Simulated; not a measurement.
**CuB4: from a guess to a relaxed structure**

The task: take a trial cell of CuB4 to zero force and stress.

Computed with an electronic-structure code (DFT PBE, scalar-relativistic, plane waves, PAW, unless a step's input says otherwise).

1 further run of the same task is left out (it didn't finish).

## (1) Starting point

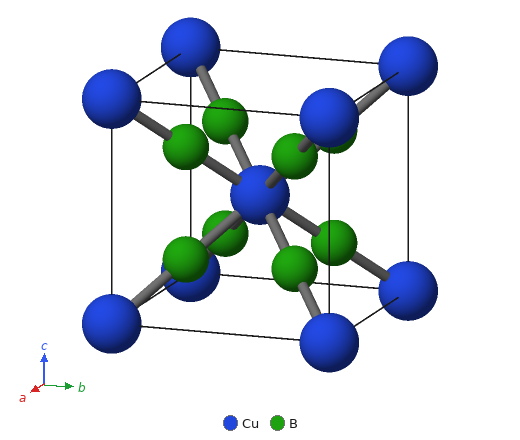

Start, viewed slightly off an axis; copper blue, boron green. Atoms on the faces are drawn again on the opposite ones. The cell drawn here is the conventional one.

Structure file:

```cif
data_structure
_symmetry_space_group_name_H-M 'Im-3m'
_symmetry_Int_Tables_number 229
_cell_length_a 4.3724
_cell_length_b 4.3724
_cell_length_c 4.3724
_cell_angle_alpha 90.000
_cell_angle_beta 90.000
_cell_angle_gamma 90.000
_cell_volume 83.59
loop_
_atom_site_label
_atom_site_type_symbol
_atom_site_symmetry_multiplicity
_atom_site_Wyckoff_symbol
_atom_site_fract_x
_atom_site_fract_y
_atom_site_fract_z
_atom_site_occupancy
Cu1 Cu 2 a 0.00000 0.00000 0.00000 1
B1 B 8 c 0.25000 0.25000 0.75000 1
```

The cell is invented: species swapped into a database cell of NiHg4 (Im-3m, No. 229), with Cu on the Ni sites and B on the Hg sites. Its size is a rough estimate.

## (2) A first look at the guess

Contents of input.yaml:

```yaml
crystal:
  lattice:
    - [-2.18621011, 2.18621011, 2.18621011]
    - [2.18621011, -2.18621011, 2.18621011]
    - [2.18621011, 2.18621011, -2.18621011]
  atoms:
    - { symbol: Cu, position: [0.0, 0.0, 0.0] }
    - { symbol: B, position: [0.0, 0.0, 0.5] }
    - { symbol: B, position: [0.5, 0.0, 0.0] }
    - { symbol: B, position: [0.5, 0.5, 0.5] }
    - { symbol: B, position: [0.0, 0.5, 0.0] }
basis:
  ecutwfc: 420
kpoints:
  mp_grid: { grid: [6, 6, 6] }
hamiltonian:
  xc: pbe
scf:
  occupations: { method: gaussian, width: 0.1 }
  lower_state_search: "off"
output:
  forces: true
  stress: true
  eigenvalues: true
```

Launch:

```sh
$ dft run input.yaml --threads 1 --pin off --max-ram 2048MiB --backend cpu --events-out ev --progress --plain --runs-dir out
```

Output (excerpt; [...] marks lines left out):

```text
Warning: RAYON_NUM_THREADS=1 ignored (pool sized by the plan → 1); use --threads N
[...]
Pseudopotentials: kind: paw
Pseudopotential: Cu, paw, valence charge 19, recommended cutoff 420 eV (normal), Cu.paw
Pseudopotential: B, paw, valence charge 3, recommended cutoff 420 eV (normal), B.paw
Functional definition: PBE
[...]
Crystal: 5 atoms, lattice volume = 41.796 Å³
Basis set: ecut = 420 eV, 791 PW (Γ), exchange–correlation on 54×54×54 points (8 copies of the dense FFT grid, shifted against one another)
Bands: 21, of which v1, the nominal top of the filled ones, is band 16 counted from 1 (15 counted from 0)
Symmetry: 48 space group operations
Space group: Im-3m (ITA 229), of the structure as read, at distance tolerance 3.5e-5 Å
k-points: 16 of 216
[...]
SCF iter   1: F=—  HF=-7241.556610 eV  |F-HF|=—  |Δ(HF+E_count)|=         —  Δρ=1.29e-2  dr2=5.16e-2  ethr=1.77e-3  ⟨swp⟩=5.0  Hψ=1499  notcnv=0
[...]
SCF iter   7: F=-7241.549849 eV  HF=-7241.549849 eV  |F-HF|=1.42e-8  |Δ(HF+E_count)|=   1.44e-7  Δρ=8.14e-6  dr2=3.72e-8  ethr=3.23e-10  ⟨swp⟩=5.8  Hψ=1543  notcnv=0
[...]
SCF converged after 7 iterations
Free energy (F): -7241.549849 eV
[...]
E sigma→0 (E₀):  -7241.542223 eV
Entropy (-TS):   -0.015252 eV (-3.050 meV/atom)
Fermi energy:    11.627717 eV
[...]
--- Forces (eV/Å), atoms counted from 1 ---
  atom   1  Cu     0.00000000    -0.00000000    -0.00000000
  atom   2  B      0.00000000    -0.00000000     0.00000000
  atom   3  B      0.00000000    -0.00000000     0.00000000
  atom   4  B      0.00000000    -0.00000000    -0.00000000
  atom   5  B      0.00000000    -0.00000000    -0.00000000
[...]
--- Stress (GPa, compression-positive) ---
       14.690703      -0.000000      -0.000000
        0.000000      14.690703       0.000000
        0.000000      -0.000000      14.690703
  P = ⅓ Tr σ = 14.6907 GPa (146.907 kbar)
--- Band table (eV; the first three rows and the last of 16) ---
  k-point 0: bands = ["-104.1963", "-61.5425", "-61.5425", "-61.5425", "-2.4543", "4.2836", "4.2836", "4.2836", "5.6922", "5.6922", "7.7508", "7.7508", "7.7508", "9.6055", "9.6055", "9.6055", "13.4165", "13.4165", "13.4165", "18.0317", "18.9405"]
[...]
```

Wall time 1.2 s (1 thread of Arm Neoverse V1, shared host); peak memory 0.28 GiB.

Read-out: pressure 14.7 GPa, largest force 0.00 eV/Å, gap on this mesh none (metal). A cheap, loose relaxation comes first.

## (3) Rough relaxation on the coarse mesh

Changes to input.yaml since step 2:

```diff
@@ -24 +24,6 @@
   eigenvalues: true
+relax:
+  adjacent_minimum: "off"
+  f_tol: 0.04
+  max_steps: 70
+  cell: { stress_tol: 0.4 }
```

Launch:

```sh
$ dft run input.yaml --threads 1 --pin off --max-ram 2048MiB --backend cpu --events-out ev --progress --plain --runs-dir out
```

Output:

```text
Warning: RAYON_NUM_THREADS=1 ignored (pool sized by the plan → 1); use --threads N
Engine: dft, aarch64-unknown-linux-gnu
[... 4 set-up lines as earlier in the session ...]
  parameter kappa = 0.804
  parameter beta = 0.06672455060314922
  exchange = pbe_x(kappa = kappa, mu = beta*pi^2/3)
  correlation = pbe_c(beta = beta)
Crystal: 5 atoms, lattice volume = 41.796 Å³
Basis set: ecut = 420 eV, 791 PW (Γ), exchange–correlation on 54×54×54 points (8 copies of the dense FFT grid, shifted against one another)
Bands: 21, of which v1, the nominal top of the filled ones, is band 16 counted from 1 (15 counted from 0)
[... 2 set-up lines as earlier in the session ...]
k-points: 16 of 216
Non-local potential: Cu, projectors of the file, l = 0: 3, l = 1: 2, l = 2: 3, l = 3: 1
Non-local potential: B, projectors of the file, l = 0: 2, l = 1: 2, l = 2: 1
PAW form: soft (Blöchl's): semilocal exchange-correlation on the pseudo side does not see the compensation charge
PAW one-centre angular grid: Cu, 590 points (default); XC on 64 Gauss nodes
PAW one-centre angular grid: B, 110 points (default); XC on 64 Gauss nodes
Initial density: superposition of atomic densities (neutral atoms: chi_scale 0, normalization atom), corrected by the library's trained network
Initial wavefunctions: pseudopotential atomic-orbital guess
Functional: x = pbe(κ = 0.804, μ = 0.2195149727645171), c = pbe(β = 0.06672455060314922)
SCF iter   1: F=—  HF=-7241.556610 eV  |F-HF|=—  |Δ(HF+E_count)|=         —  Δρ=1.29e-2  dr2=5.16e-2  ethr=1.77e-3  ⟨swp⟩=5.0  Hψ=1499  notcnv=0
preconditioner: auto → Kerker (q_TF=auto, 2.596 Å⁻¹)  [metal: Δε(μ)=0.091 eV  Ē_g=10.450 eV  σ=0.100 eV  W_gap=0.43  n_scr=12 (ndim 8)  ℏωp=27.5 eV  f_vac=0.000  D(μ)=3.01/eV (n_scr^D=42)]
SCF iter   2: F=—  HF=-7241.557039 eV  |F-HF|=—  |Δ(HF+E_count)|=   4.29e-4  Δρ=1.08e-2  dr2=2.30e-2  ethr=1.67e-4  ⟨swp⟩=2.0  Hψ=686  notcnv=0  defer=16
SCF iter   3: F=—  HF=-7241.549920 eV  |F-HF|=—  |Δ(HF+E_count)|=   7.12e-3  Δρ=2.58e-3  dr2=2.60e-3  ethr=7.41e-5  ⟨swp⟩=2.1  Hψ=543  notcnv=0  defer=17
SCF iter   4: F=—  HF=-7241.549774 eV  |F-HF|=—  |Δ(HF+E_count)|=   1.46e-4  Δρ=9.23e-4  dr2=1.08e-4  ethr=8.38e-6  ⟨swp⟩=2.6  Hψ=479  notcnv=0  defer=16
SCF iter   5: F=—  HF=-7241.549868 eV  |F-HF|=—  |Δ(HF+E_count)|=   9.41e-5  Δρ=2.17e-4  dr2=9.33e-6  ethr=3.48e-7  ⟨swp⟩=2.1  Hψ=492  notcnv=0  defer=16
SCF iter   6: F=—  HF=-7241.549849 eV  |F-HF|=—  |Δ(HF+E_count)|=   1.91e-5  Δρ=5.64e-5  dr2=1.55e-6  ethr=3.01e-8  ⟨swp⟩=2.3  Hψ=549  notcnv=0  defer=16
SCF iter   7: F=-7241.549849 eV  HF=-7241.549849 eV  |F-HF|=1.42e-8  |Δ(HF+E_count)|=   1.44e-7  Δρ=8.14e-6  dr2=3.72e-8  ethr=3.23e-10  ⟨swp⟩=5.8  Hψ=1543  notcnv=0
SCF 1 converged in 7 iterations: F = -7241.549849 eV  dr2 = 3.72e-8
relax step   1: F+E_penalty+E_count = -7241.54984888 eV  Δ(F+E_penalty+E_count) = +0.000e0 eV  max|allowed force component| = 2.429e-30 eV/Å  Δτ_max = 0.0000 Å  P = +14.691 GPa  Ω = 41.796 Å³  (7 SCF iters, dr2 threshold 1.00e-7 eV, accepted)
Crystal: 5 atoms, lattice volume = 43.076 Å³
Basis set: ecut = 420 eV, 887 PW (Γ), exchange–correlation on 54×54×54 points (8 copies of the dense FFT grid, shifted against one another)
Initial density: handed on by an earlier stage of this run
Initial wavefunctions: those handed on with the density
iter 1 solved again at ethr=2.23e-4 eV; its pass at ethr=3.10e-3 eV (dr2=6.91e-2 eV) is discarded
SCF iter   1: F=—  HF=-7241.647893 eV  |F-HF|=—  |Δ(HF+E_count)|=         —  Δρ=1.43e-2  dr2=6.97e-2  ethr=2.23e-4  ⟨swp⟩=1.0  Hψ=1874  notcnv=0
preconditioner: auto → Kerker (q_TF=auto, 2.583 Å⁻¹)  [metal: Δε(μ)=0.092 eV  Ē_g=10.203 eV  σ=0.100 eV  W_gap=0.43  n_scr=12 (ndim 8)  ℏωp=27.1 eV  f_vac=0.000  D(μ)=3.02/eV (n_scr^D=42)]
SCF iter   2: F=—  HF=-7241.645428 eV  |F-HF|=—  |Δ(HF+E_count)|=   2.47e-3  Δρ=1.26e-2  dr2=3.33e-2  ethr=2.23e-4  ⟨swp⟩=2.1  Hψ=579  notcnv=0
SCF iter   3: F=—  HF=-7241.635934 eV  |F-HF|=—  |Δ(HF+E_count)|=   9.49e-3  Δρ=2.27e-3  dr2=2.42e-3  ethr=1.07e-4  ⟨swp⟩=2.0  Hψ=680  notcnv=0  defer=15
SCF iter   4: F=—  HF=-7241.635510 eV  |F-HF|=—  |Δ(HF+E_count)|=   4.24e-4  Δρ=7.83e-4  dr2=1.32e-4  ethr=7.81e-6  ⟨swp⟩=2.2  Hψ=505  notcnv=0  defer=15
SCF iter   5: F=—  HF=-7241.635648 eV  |F-HF|=—  |Δ(HF+E_count)|=   1.38e-4  Δρ=2.15e-4  dr2=2.06e-5  ethr=4.25e-7  ⟨swp⟩=2.1  Hψ=530  notcnv=0  defer=15
SCF iter   6: F=—  HF=-7241.635645 eV  |F-HF|=—  |Δ(HF+E_count)|=   3.44e-6  Δρ=5.25e-5  dr2=1.31e-6  ethr=6.65e-8  ⟨swp⟩=2.2  Hψ=499  notcnv=0  defer=15
SCF iter   7: F=-7241.635645 eV  HF=-7241.635645 eV  |F-HF|=4.54e-8  |Δ(HF+E_count)|=   1.52e-7  Δρ=1.42e-5  dr2=1.25e-7  ethr=1.61e-9  ⟨swp⟩=6.9  Hψ=1502  notcnv=0
SCF 2 converged in 7 iterations: F = -7241.635645 eV  dr2 = 1.25e-7
relax step   2: F+E_penalty+E_count = -7241.63564501 eV  Δ(F+E_penalty+E_count) = -8.580e-2 eV  max|allowed force component| = 4.122e-30 eV/Å  Δτ_max = 0.0000 Å  P = +7.531 GPa  Ω = 43.076 Å³  energy of the carried Pulay correction = -2.256e-3 eV  (7 SCF iters, dr2 threshold 5.00e-7 eV, accepted)
Crystal: 5 atoms, lattice volume = 44.509 Å³
iter 1 solved again at ethr=2.67e-4 eV; its pass at ethr=3.10e-3 eV (dr2=8.28e-2 eV) is discarded
SCF iter   1: F=—  HF=-7241.683461 eV  |F-HF|=—  |Δ(HF+E_count)|=         —  Δρ=1.54e-2  dr2=8.35e-2  ethr=2.67e-4  ⟨swp⟩=1.1  Hψ=1879  notcnv=0
preconditioner: auto → Kerker (q_TF=auto, 2.569 Å⁻¹)  [metal: Δε(μ)=0.093 eV  Ē_g=9.931 eV  σ=0.100 eV  W_gap=0.44  n_scr=12 (ndim 8)  ℏωp=26.7 eV  f_vac=0.000  D(μ)=3.04/eV (n_scr^D=42)]
SCF iter   2: F=—  HF=-7241.681175 eV  |F-HF|=—  |Δ(HF+E_count)|=   2.29e-3  Δρ=1.40e-2  dr2=4.31e-2  ethr=2.67e-4  ⟨swp⟩=2.1  Hψ=586  notcnv=0
SCF iter   3: F=—  HF=-7241.669354 eV  |F-HF|=—  |Δ(HF+E_count)|=   1.18e-2  Δρ=2.24e-3  dr2=2.41e-3  ethr=1.39e-4  ⟨swp⟩=2.0  Hψ=674  notcnv=0  defer=15
SCF iter   4: F=—  HF=-7241.668858 eV  |F-HF|=—  |Δ(HF+E_count)|=   4.96e-4  Δρ=7.97e-4  dr2=1.44e-4  ethr=7.76e-6  ⟨swp⟩=2.2  Hψ=508  notcnv=0  defer=15
SCF iter   5: F=—  HF=-7241.669002 eV  |F-HF|=—  |Δ(HF+E_count)|=   1.45e-4  Δρ=2.32e-4  dr2=2.41e-5  ethr=4.65e-7  ⟨swp⟩=2.1  Hψ=503  notcnv=0  defer=15
SCF iter   6: F=—  HF=-7241.668998 eV  |F-HF|=—  |Δ(HF+E_count)|=   4.68e-6  Δρ=5.78e-5  dr2=1.65e-6  ethr=7.78e-8  ⟨swp⟩=2.3  Hψ=507  notcnv=0  defer=15
SCF iter   7: F=-7241.668998 eV  HF=-7241.668998 eV  |F-HF|=5.11e-8  |Δ(HF+E_count)|=   2.07e-7  Δρ=1.54e-5  dr2=1.61e-7  ethr=1.61e-9  ⟨swp⟩=6.9  Hψ=1508  notcnv=0
SCF 3 converged in 7 iterations: F = -7241.668998 eV  dr2 = 1.61e-7
relax step   3: F+E_penalty+E_count = -7241.66899796 eV  Δ(F+E_penalty+E_count) = -3.335e-2 eV  max|allowed force component| = 2.146e-30 eV/Å  Δτ_max = 0.0000 Å  P = +0.658 GPa  Ω = 44.509 Å³  energy of the carried Pulay correction = -4.703e-3 eV  (7 SCF iters, dr2 threshold 5.00e-7 eV, accepted)
Crystal: 5 atoms, lattice volume = 44.659 Å³
iter 1 solved again at ethr=2.99e-6 eV; its pass at ethr=3.10e-3 eV (dr2=9.27e-4 eV) is discarded
SCF iter   1: F=—  HF=-7241.669201 eV  |F-HF|=—  |Δ(HF+E_count)|=         —  Δρ=1.57e-3  dr2=8.63e-4  ethr=2.99e-6  ⟨swp⟩=1.1  Hψ=1549  notcnv=0
preconditioner: auto → Kerker (q_TF=auto, 2.567 Å⁻¹)  [metal: Δε(μ)=0.086 eV  Ē_g=9.819 eV  σ=0.100 eV  W_gap=0.41  n_scr=12 (ndim 8)  ℏωp=26.6 eV  f_vac=0.000  D(μ)=3.04/eV (n_scr^D=42)]
SCF iter   2: F=—  HF=-7241.669077 eV  |F-HF|=—  |Δ(HF+E_count)|=   1.24e-4  Δρ=2.84e-4  dr2=4.14e-5  ethr=2.78e-6  ⟨swp⟩=2.5  Hψ=452  notcnv=0
SCF iter   3: F=—  HF=-7241.669058 eV  |F-HF|=—  |Δ(HF+E_count)|=   1.92e-5  Δρ=2.19e-4  dr2=2.49e-5  ethr=1.34e-7  ⟨swp⟩=2.1  Hψ=482  notcnv=0
SCF iter   4: F=—  HF=-7241.669055 eV  |F-HF|=—  |Δ(HF+E_count)|=   2.92e-6  Δρ=6.50e-5  dr2=9.39e-7  ethr=8.04e-8  ⟨swp⟩=2.5  Hψ=485  notcnv=0
iter 5 did not close the SCF: its close was put off for the readings that it lacked (scf_convergence_deferred on its scf_iter line)
SCF iter   5: F=-7241.669055 eV  HF=-7241.669055 eV  |F-HF|=4.10e-9  |Δ(HF+E_count)|=   6.96e-7  Δρ=1.07e-5  dr2=5.78e-8  ethr=3.03e-9  ⟨swp⟩=2.1  Hψ=532  notcnv=0
SCF iter   6: F=-7241.669055 eV  HF=-7241.669055 eV  |F-HF|=1.65e-9  |Δ(HF+E_count)|=   9.95e-9  Δρ=2.30e-6  dr2=2.87e-9  ethr=1.86e-10  ⟨swp⟩=1.6  Hψ=947  notcnv=0
SCF 4 converged in 6 iterations: F = -7241.669055 eV  dr2 = 2.87e-9
relax step   4: F+E_penalty+E_count = -7241.66905530 eV  Δ(F+E_penalty+E_count) = -5.734e-5 eV  max|allowed force component| = 1.180e-30 eV/Å  Δτ_max = 0.0000 Å  P = +0.003 GPa  Ω = 44.659 Å³  energy of the carried Pulay correction = -4.954e-3 eV  (6 SCF iters, dr2 threshold 5.00e-7 eV, accepted)
Initial wavefunctions: pseudopotential atomic-orbital guess (no wavefunctions were taken with the density)
iter 1 solved again at ethr=1.13e-7 eV; its pass at ethr=3.10e-3 eV (dr2=3.49e-5 eV) is discarded
SCF iter   1: F=—  HF=-7241.674595 eV  |F-HF|=—  |Δ(HF+E_count)|=         —  Δρ=7.51e-4  dr2=7.00e-6  ethr=1.13e-7  ⟨swp⟩=3.1  Hψ=2290  notcnv=0
preconditioner: auto → Kerker (q_TF=auto, 2.567 Å⁻¹)  [metal: Δε(μ)=0.086 eV  Ē_g=9.809 eV  σ=0.100 eV  W_gap=0.41  n_scr=12 (ndim 8)  ℏωp=26.6 eV  f_vac=0.000  D(μ)=3.04/eV (n_scr^D=42)]
SCF iter   2: F=—  HF=-7241.675212 eV  |F-HF|=—  |Δ(HF+E_count)|=   6.17e-4  Δρ=3.90e-4  dr2=3.03e-6  ethr=2.26e-8  ⟨swp⟩=2.1  Hψ=519  notcnv=0
SCF iter   3: F=—  HF=-7241.675433 eV  |F-HF|=—  |Δ(HF+E_count)|=   2.21e-4  Δρ=6.18e-5  dr2=7.16e-7  ethr=9.79e-9  ⟨swp⟩=2.4  Hψ=500  notcnv=0
SCF iter   4: F=—  HF=-7241.675434 eV  |F-HF|=—  |Δ(HF+E_count)|=   1.11e-6  Δρ=5.95e-6  dr2=5.83e-9  ethr=2.31e-9  ⟨swp⟩=2.2  Hψ=517  notcnv=0
iter 5 did not close the SCF: its close was put off for the readings that it lacked (scf_convergence_deferred on its scf_iter line)
SCF iter   5: F=-7241.675434 eV  HF=-7241.675434 eV  |F-HF|=1.11e-8  |Δ(HF+E_count)|=   1.12e-8  Δρ=4.04e-6  dr2=2.75e-9  ethr=1.88e-11  ⟨swp⟩=2.0  Hψ=575  notcnv=0
SCF iter   6: F=-7241.675434 eV  HF=-7241.675434 eV  |F-HF|=1.68e-10  |Δ(HF+E_count)|=   1.21e-8  Δρ=5.12e-7  dr2=9.22e-11  ethr=8.88e-12  ⟨swp⟩=2.8  Hψ=1076  notcnv=0
SCF 5 converged in 6 iterations: F = -7241.675434 eV  dr2 = 9.22e-11
relax step   5: F+E_penalty+E_count = -7241.67543446 eV  Δ(F+E_penalty+E_count) = -6.379e-3 eV  max|allowed force component| = 2.738e-30 eV/Å  Δτ_max = 0.0000 Å  P = +0.139 GPa  Ω = 44.659 Å³  stress off target by 1.39e-1 GPa  SCF on the basis re-selected at this cell (its energy is not comparable with the rows above)  (6 SCF iters)
basis re-selected at this cell: Δ(F+E_penalty+E_count) = -6.379e-3 eV, ΔP = +0.136 GPa vs the last step (what re-selecting the basis moved, of the pressure what is left beyond the Pulay correction that the steps carried, after the strain that the cell walked since its last selection, with what the two solves' SCF thresholds leave and, on support functions, any second-order correction that the steps lacked; it is no measure of the basis error at this ecutwfc). This SCF's stress stands 1.39e-1 GPa from its target on what of the cell is left free (relax.cell.stress_tol is 4.00e-1 GPa) and its largest allowed force component is 2.74e-30 eV/Å (relax.f_tol is 4.00e-2 eV/Å): within both
SCF converged after 6 iterations
Free energy (F): -7241.675434 eV
Harris-Foulkes:  -7241.675434 eV  (|F-HF|=1.68e-10)
Internal energy: -7241.660214 eV  (E = F + TS)
E sigma→0 (E₀):  -7241.667824 eV
Entropy (-TS):   -0.015220 eV (-3.044 meV/atom)
Fermi energy:    10.648871 eV
--- Per-component energies (eV) ---
  E_band       = -470.619776
  E_kinetic    = 474.418622
  E_local      = -5774.544722  (includes V_loc(G=0)·N_el)
  E_nonlocal   = 420.912707
  E_hartree    = 2552.193940
  E_xc         = -215.328283
  E_vxc        = -264.896462  (∫ρ·V_xc dr)
  E_paw        = -1959.718147  (= ΣΔE_a)
  E_vpaw       = -430.897387  (= ΣTr[D̂ρ^β])
  E_aug_tail   = 0.000259  (compensation charges beyond the density's cutoff)
  E_ewald      = -2739.594592
  E_smearing   = -0.015220  (= −TS)
  E_closure    = -0.000000  (closes the sum)
  Σ components = -7241.675434   (vs F -7241.675434, Δ=0.00e0)
--- Forces (eV/Å), atoms counted from 1 ---
  atom   1  Cu     0.00000000    -0.00000000    -0.00000000
  atom   2  B     -0.00000000    -0.00000000    -0.00000000
  atom   3  B      0.00000000    -0.00000000    -0.00000000
  atom   4  B     -0.00000000     0.00000000    -0.00000000
  atom   5  B      0.00000000    -0.00000000     0.00000000
  max |Σ_I F_I| component: 6.69e-30 eV/Å
--- Stress (GPa, compression-positive) ---
        0.139027       0.000000      -0.000000
        0.000000       0.139027       0.000000
       -0.000000       0.000000       0.139027
  P = ⅓ Tr σ = 0.1390 GPa (1.390 kbar)
--- Band table (eV; the first three rows and the last of 16) ---
  k-point 0: bands = ["-104.8876", "-62.2278", "-62.2278", "-62.2278", "-2.8879", "3.6590", "3.6590", "3.6590", "5.0459", "5.0459", "6.9669", "6.9669", "6.9669", "8.8066", "8.8066", "8.8066", "12.0106", "12.0106", "12.0106", "16.7118", "17.9147"]
  k-point 1: bands = ["-104.8876", "-62.2278", "-62.2277", "-62.2277", "-2.5370", "3.4459", "3.4714", "3.7194", "4.8909", "4.9694", "5.6795", "6.5251", "6.9812", "8.7067", "8.9188", "9.0143", "12.5674", "12.8408", "12.8477", "16.8351", "17.3826"]
  k-point 2: bands = ["-104.8876", "-62.2277", "-62.2276", "-62.2275", "-1.5109", "2.3314", "3.1448", "3.8911", "3.9909", "4.7282", "4.8591", "5.7649", "6.8221", "8.8738", "9.0669", "9.9313", "13.7306", "14.0210", "14.4501", "14.7168", "16.2181"]
  k-point 15: bands = ["-104.8876", "-62.2273", "-62.2273", "-62.2273", "2.2712", "3.0066", "3.0066", "3.1745", "3.1745", "3.1745", "3.8387", "3.8387", "3.8387", "7.5766", "7.5766", "13.3174", "13.3174", "13.3174", "16.6071", "21.0340", "21.0340"]
--- Relaxed structure (4 steps of the walk, 4 accepted, 1 SCFs on fresh bases) ---
  F+E_penalty+E_count = -7241.67543446 eV   max|allowed force component| = 2.738e-30 eV/Å   (the final SCF, on the basis selected at the relaxed cell)
  cell:  # Å, volume = 44.6586 Å³
    - [-2.235021783389488, 2.235021783389488, 2.235021783389488]
    - [2.235021783389488, -2.235021783389488, 2.235021783389488]
    - [2.235021783389488, 2.235021783389488, -2.235021783389488]
  atoms:
    - { symbol: Cu, position: [5.276490966389609e-37, -6.790614461110752e-36, -6.125317774043252e-36] }
    - { symbol: B, position: [0.0, 0.0, 0.49999999999999994] }
    - { symbol: B, position: [0.49999999999999994, 0.0, 0.0] }
    - { symbol: B, position: [0.49999999999999994, 0.49999999999999994, 0.49999999999999994] }
    - { symbol: B, position: [0.0, 0.49999999999999994, 0.0] }
```

Run time: 6.1 s. Hardware: 1 thread of Arm Neoverse V1, shared host; peak memory 0.3 GiB.

Relaxation path:

```csv
step,E - E(step 1) (eV/cell),largest force component (eV/Å),pressure (GPa),volume (Å³)
1,0.0000,0.0000,14.69,41.80
2,-0.0858,0.0000,7.53,43.08
3,-0.1191,0.0000,0.66,44.51
4,-0.1192,0.0000,0.00,44.66
5,-0.1256,0.0000,0.14,44.66
```

Step 1 is the start. Step 5 repeats the geometry before it on a plane-wave basis chosen anew for that cell, so its energy need not be comparable with the rows above.

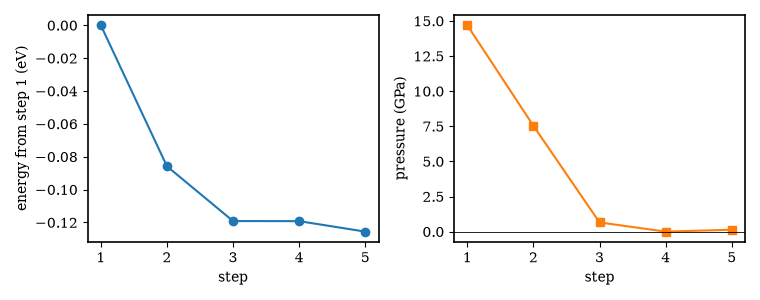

Energy and pressure along the relaxation.

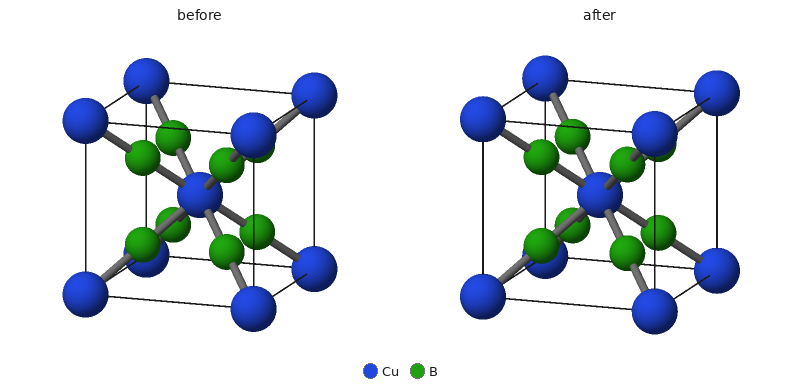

Before and after, at one scale. The change is too small to see at this scale.

Lengths and angles in the start's conventional setting:

|  | before | after | change |
| --- | --- | --- | --- |
| a (Å) | 4.372 | 4.470 | +2.2 % |
| b (Å) | 4.372 | 4.470 | +2.2 % |
| c (Å) | 4.372 | 4.470 | +2.2 % |
| volume (Å³/atom) | 8.36 | 8.93 | +6.8 % |
| shortest distance (Å) | 1.893 | 1.936 | +2.2 % |
| space group (0.01 Å) | Im-3m | Im-3m | same |

The run keeps the 48 symmetry operations of the start, so it could not have lowered the symmetry.

(Continued in part 2 of 2.)
